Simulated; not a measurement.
# Cu_i (void) in C (Fd-3m), charge +2, part 2 of 2

One charge state (+2) of a interstitial in C (Fd-3m), run in a cell of 128 host atoms with 1 Cu put in.

Plane-wave PAW DFT, PBEsol; relaxation and single points of a defect supercell at fixed charge in a uniform background.

So far: The structure; Relaxation, PBEsol.

**3. Levels and charges at this geometry**

Level of this step: plane-wave PAW DFT, PBEsol; single point of a charged defect supercell on the structure relaxed with PBEsol; PAW set soft_1.

Defect states can disperse in a cell of this size, so the energy is taken again at a 2×2×2 shifted mesh, on the relaxed structure. This run also reports how far each state near the gap is spread, and the spin density at the nuclei.

The sampling is now a 2×2×2 shifted mesh.

qp2_M1.point/input.yaml

```yaml
crystal:
  checkpoint: "../qp2_M1.relax.run"
  host: checkpoint
total_charge: 2
basis:
  ecutwfc: 420
  xc_grid: 2
hamiltonian:
  xc: pbesol
  pseudopotentials: { kind: paw, paw: { folder: soft_1 }, xc_functional: pbe }
kpoints:
  mp_grid: { grid: [2, 2, 2], shift: [0.5, 0.5, 0.5] }
magnetization:
  spin_polarized: true
  initial_magnetization: 1
  spin_locking: { lock_magnetization: hard }
scf:
  occupations: { method: fermi_dirac, width: 0.01 }
  max_iter: 60
output:
  forces: true
  eigenvalues: true
  charged_corrections:
    epsilon: 5.87
    static_epsilon: 5.87
    defect_position: [0.1875, 0.6875, 0.6875]
  eigenstates: { localisation: true }
  populations: true
  efg: {}
checkpoint:
  read: "../qp2_M1.relax.run"
  write: "../qp2_M1.point.run"
  compress: false
  write_wavefunctions: false
  write_every: 100000
```

Command:

```bash
dft run input.yaml --threads 4 --pin off --max-ram 7536MiB --backend cpu --events-out ev --progress --plain --runs-dir out
```

Numbers of over 12 decimals in the logs are rounded to 6 here.

The program printed:

```text
[...]
crystal.checkpoint: the structure is that of <dir>, a `relax` run, at its step 33: its result, under pbesol at a charge of 2 e; 129 atoms read, 0 with a starting moment; crystal.structure_sha256 for this input is
[...]
Crystal: 129 atoms, lattice volume = 718.100 Å³
Basis set: ecut = 420 eV, 14163 PW (Γ), exchange–correlation on 144×144×144 points (8 copies of the dense FFT grid, shifted against one another)
Bands: 394, of which v1, the nominal top of the filled ones, is band 265 counted from 1 (264 counted from 0)
Symmetry: 1 space group operations
[...]
k-points: 4 of 8 (time reversal used)
[...]
Stability of the state it starts from, as read at its close in the collinear treatment: not read negative (Ritz values of 1 − χ₀K, real part plus size of imaginary part, from 1.1 to 1.5, by its mixing steps under no symmetry); [...]
Starting moments: Σ|m| = 1 μB on 129 of 129 sites; this step starts from the density that it was given
[...]
iter 1 solved again at ethr=5.42e-6 eV; its pass at ethr=3.10e-3 eV (dr2=2.87e-2 eV) is discarded
[...]
SCF iter   8: F=-38175.478785 eV  HF=-38175.478785 eV  |F-HF|=7.03e-9  |Δ(HF+E_count)|=   1.37e-8  Δρ=6.11e-7 (↑4.41e-7 ↓6.11e-7)  dr2=7.29e-9  dr2_m=1.08e-10  M=1.000 μB ∫|m|=1.016 μB  ethr=1.89e-11  ⟨swp⟩=3.0  Hψ=6052  notcnv=0
SCF 1 converged in 8 iterations: F = -38175.478785 eV  dr2 = 7.29e-9
[...]
SCF converged after 8 iterations
[...]
Magnetization: 1.0000 μB (265.0000 up, 264.0000 down)
Absolute magnetization: 1.0158 μB (∫|ρ↑−ρ↓|, with the PAW one-centre terms)
[...]
Per-site moments (μB) at R_I (Å): [(0.0040285, 0.631986), (0.00502671, 0.631352), (0.00459286, 0.633481), [... 126 left out ...]
Free energy (F): -38175.478785 eV
[...]
Internal energy: -38175.477614 eV  (E = F + TS)
E sigma→0 (E₀):  -38175.478199 eV
Entropy (-TS):   -0.001171 eV (-0.009 meV/atom)
Fermi energy:    13.621987 (↑ 15.842480, ↓ 13.453602) eV
[...]
--- Forces (eV/Å), atoms counted from 1 ---
  atom   1  C      0.02082682    -0.06964998     0.12481088
  atom   2  C     -0.03405910     0.08260700    -0.12876405
  [... 21 atoms left out ...]
  atom  24  C     -0.05777131     0.06497875    -0.02781350
  [... 5 atoms left out ...]
  atom  30  C      0.05541349     0.02935412    -0.03408100
  atom  31  C      0.07393175    -0.08275354     0.09660996
  atom  32  C     -0.01931260    -0.01233121    -0.06189306
  [... 21 atoms left out ...]
  atom  54  C      0.01907289     0.08262474    -0.11087662
  atom  55  C      0.01878908    -0.00003501     0.11229417
  atom  56  C     -0.08776421     0.01533066    -0.12367459
  [... 4 atoms left out ...]
  atom  61  C      0.02170153    -0.07796274     0.13252335
  [... 1 atom left out ...]
  atom  63  C      0.03045115    -0.00489486     0.08190021
  [... 65 atoms left out ...]
  atom 129  Cu    -0.02029330     0.08726511    -0.17571705
  max |Σ_I F_I| component: 8.22e-6 eV/Å
--- PAW observables at the nuclei: V_zz in 10²¹ V/m², potentials from the cell's mean, atoms counted from 1 ---
  [... 46 lines on atoms farther from the defect left out ...]
  atom  24  C  V_zz =    -1.364895   η = 0.3225   by run symmetry: allowed
            electrostatic potential = -418.812920 V   contact ρ = 860.208878 e/Å³   contact ρ_s (e/Å³): all electrons -0.000850, valence +0.007816
  [... 10 lines on atoms farther from the defect left out ...]
  atom  30  C  V_zz =    -1.841755   η = 0.2100   by run symmetry: allowed
[...]
atom  31  C  V_zz =    -0.970904   η = 0.4697   by run symmetry: allowed
[...]
atom  32  C  V_zz =    -1.657236   η = 0.0655   by run symmetry: allowed
[...]
atom  54  C  V_zz =    -1.507878   η = 0.3591   by run symmetry: allowed
[...]
atom  55  C  V_zz =    -0.698498   η = 0.2388   by run symmetry: allowed
[...]
atom  56  C  V_zz =    -1.341970   η = 0.3290   by run symmetry: allowed
[...]
atom  61  C  V_zz =    -0.806618   η = 0.2257   by run symmetry: allowed
[...]
atom  63  C  V_zz =    -1.074061   η = 0.6065   by run symmetry: allowed
[...]
atom 129  Cu V_zz =    -1.234340   η = 0.8436   by run symmetry: allowed
[...]
--- Charged-cell corrections in eV (Makov–Payne, q = +2.000 e, ε = 5.870) ---
[...]
E_corr1          = +1.582420  (monopole, q²α_M/2εL)
[...]
--- Band table (eV; the first three rows and the last of 8) ---
[...]
[... further k-points left out ...]
--- Löwdin populations: 129 sites ---
  site symbol       q [e]    m [muB]
     0      C      3.9767     0.0060
     1      C      3.9730     0.0076
  [... 21 atoms left out ...]
    23      C      4.0150     0.0077
  [... 5 atoms left out ...]
    29      C      4.0551     0.0146
    30      C      4.0751     0.0187
    31      C      4.0433     0.0089
  [... 21 atoms left out ...]
    53      C      4.0238     0.0066
    54      C      4.0781     0.0080
    55      C      4.0174     0.0052
  [... 4 atoms left out ...]
    60      C      4.0705     0.0112
  [... 1 atom left out ...]
    62      C      4.0724     0.0268
  [... 65 atoms left out ...]
   128     Cu     17.7954     0.0336
  spilling = 0.003334 (of n_electrons = 529.000000)
```

Wall time 4.5 min (4 threads of Arm Neoverse V1, shared host); peak memory 5.7 GiB.

The column dr2 measures how far the density is from self-consistency, as an energy; F and HF (Harris–Foulkes) agree once it is small.

Under PBEsol at a 2×2×2 shifted mesh the largest force component on this structure is 0.19 eV/Å, so it isn't at rest in these settings.

States next to the filling edge at the first k-point, on the run's own zero (eigenstates.tsv). The participation number counts the atoms that a state is spread over, of 129; bands count from 0.

```
spin  band  energy (eV)  occupation  participation  largest share on  share
down   257       12.395        1.00           83.8             Cu129   0.04
down   258       12.521        1.00          106.5             Cu129   0.04
down   259       12.733        1.00           76.0             Cu129   0.06
down   260       12.952        1.00           21.5             Cu129   0.18
down   261       13.009        1.00           20.5             Cu129   0.19
down   262       13.137        1.00          114.2             Cu129   0.03
down   263       13.598        0.00          126.2               C29   0.01
down   264       13.819        0.00          120.3             Cu129   0.02
down   265       17.916        0.00           32.3               C30   0.10
down   266       17.958        0.00           33.2               C62   0.10
down   267       18.207        0.00           75.6               C63   0.05
  up   259       12.707        1.00           76.0             Cu129   0.06
  up   260       12.924        1.00           21.9             Cu129   0.18
  up   261       12.972        1.00           21.2             Cu129   0.19
  up   262       13.126        1.00          117.1             Cu129   0.03
  up   263       13.579        1.00          126.2              C124   0.01
  up   264       13.790        1.00          121.5             Cu129   0.02
  up   265       17.897        0.00           33.3               C30   0.10
  up   266       17.937        0.00           33.6               C62   0.09
  up   267       18.194        0.00           74.6               C63   0.05
  up   268       18.293        0.00           97.8               C55   0.03
  up   269       18.351        0.00          102.5               C55   0.03
```

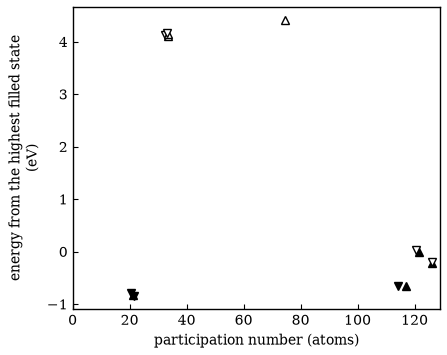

States next to the filling edge at the first k-point: energy against spread. Filled marks are occupied, open marks empty; triangles up and down are the spins.

Löwdin populations of the atoms near the centre, and their excess over far atoms of the same element, which can also hold differences between inequivalent host sites (the log counts sites from 0):

```
 atom  distance from the centre (Å)  electrons  excess
Cu129                          0.16     17.795       -
  C55                          1.65      4.078   0.104
  C31                          1.74      4.075   0.101
  C63                          1.75      4.072   0.098
  C61                          1.77      4.071   0.096
  C24                          1.89      4.015   0.041
  C56                          1.89      4.017   0.043
  C54                          1.90      4.024   0.050
```

The largest moments in the atoms' spheres: Cu129 0.04, C63 0.01, C31 0.01, C57 0.01, C62 0.01, C30 0.01 μB.

Isotropic hyperfine couplings from the contact spin densities (Fermi contact term with core polarisation, no dipolar part), the largest:

```
 atom  isotope  distance from the centre (Å)  contact spin density (e/Å³)  A (MHz)
Cu129     63Cu                          0.16                      -0.0843    -14.8
  C64      13C                          3.17                     -0.00815     -1.4
  C32      13C                          1.92                     -0.00760     -1.3
 C128      13C                          3.16                     -0.00653     -1.1
  C67      13C                          4.62                     -0.00558     -0.9
   C5      13C                          2.97                     -0.00525     -0.9
  C29      13C                          2.99                     -0.00516     -0.9
  C65      13C                          5.82                     -0.00496     -0.8
  C26      13C                          3.99                     -0.00494     -0.8
  C97      13C                          4.62                     -0.00488     -0.8
```

From the caveats of place-levels on the PBEsol run of this state at a 2×2×2 shifted mesh, each cut to its opening words:

- charge +2 (1 μB): it parts from the run at its places by a charge that spreads by about 2.6 Å along one vector (1.4 Å or more is wide), by its potential at epsilon 5.87, taken [...]
- charge +2 (1 μB): a band-filling correction moves a carrier to the host's band edge, which changes its energy by -1.147 eV
- charge +2 (1 μB): its moments are held at its close (magnetization.spin_locking), by a field of 0.168 eV a Bohr magneton, and its energy and levels are of the state that this [...]

**4. Results**

* charge: +2
* total moment: 1.00 μB, locked in the input
* energy gained in the first finished relaxation of this state as set up: 16.81 eV, from the start as set up
* largest displacement from the places given at the start: 0.24 Å
* neighbours of Cu129: C 1.70, C 1.71, C 1.72, C 1.81, C 1.83, C 1.84, C 1.87 Å
* states at the filling edge: highest filled above lowest empty
* largest moment in an atom's sphere: 0.04 μB on Cu129

At charge +2 the cell relaxes by 16.81 eV from its start (a figure that depends in part on that start) in its first finished relaxation; after the last one (PBEsol) atoms stand up to 0.24 Å from the places given at the start. place-levels (PBEsol) holds charge +2 at 1 μB, and puts (+2/+1) at -0.01 eV (with band filling) above the valence top, with a gap of 4.02 eV. The energy fell by 16.812 eV from the randomly displaced start; against the sites as typed, C61 ends farthest off, by 0.24 Å, once the mean shift is taken out. Against a neutral run at the same places, place-levels reads the difference in charge as wide (2.61 Å where it is widest against the cell, wide from 1.42 Å); the carrier so read can be that of either run. Under PBEsol at a 2×2×2 shifted mesh, the highest filled level lies above the lowest empty one, over k-points or spin channels, under a smearing of 0.01 eV. Under PBEsol at a 2×2×2 shifted mesh, the place-levels run that reads this state adds a band-filling term of -1.15 eV, which it does where it finds carriers beyond a band edge of the host. Under PBEsol the spin or a carrier reads as spread out; as far as it is, those hyperfine couplings shrink as the cell grows and aren't those of a centre alone. Keep in mind: PBEsol makes the gap too small and tends to spread out bound carriers; force components of up to 0.19 eV/Å remain in a run at the final settings.

[Logs are printed without paths, hosts, clocks, repeated set-up lines and the standing remarks that a program may print on its own settings, such as how far it seeks lower states.]

[Hosts, paths, dates, database ids (printed as entryN), source tags and the programs' standing remarks are cut or masked in the printed files.]

[A defect's name tells the site on which it was built; relaxed atoms can leave that site.]

[For some hosts the program warned that the k-mesh of the response run may be too coarse for force constants and the static dielectric constant; such warnings are not shown here.]
